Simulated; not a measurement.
# The crystal structure of CaTiO₃

CaTiO₃, orthorhombic, space group Cmcm (No. 63), a = 7.569 Å, b = 7.648 Å and c = 7.640 Å. Cell and atoms were relaxed with PBEsol.

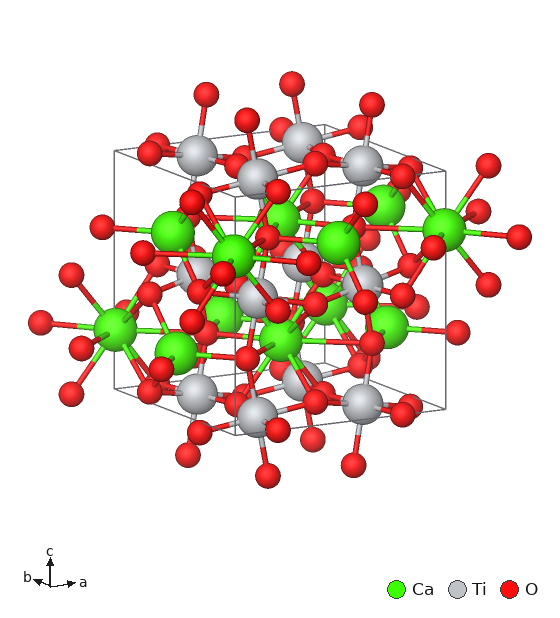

The frame is the conventional cell. Atoms beyond the cell are drawn where they complete the neighbours of those inside.

Of the 8 Ca atoms in the cell, 4 have four O neighbours, 2.31–2.34 Å away. The other 4 have ten O neighbours, 2.46–2.88 Å away. Each Ti has six O neighbours, 1.94–1.95 Å away, at the corners of an octahedron. The TiO₆ octahedra share corners with one another. The bonds link all atoms into one three-dimensional net.

The conventional cell holds 8 formula units in 442.3 Å³, which makes a density of 4.08 g/cm³. Whether CaTiO₃ takes this structure at room conditions isn't tested here.

The run (cell relaxation, PBEsol, CaTiO3, 20 atoms, k-mesh 5×5×4, cutoff 420 eV) took 68 s on 4 threads of Arm Neoverse V1, shared host.
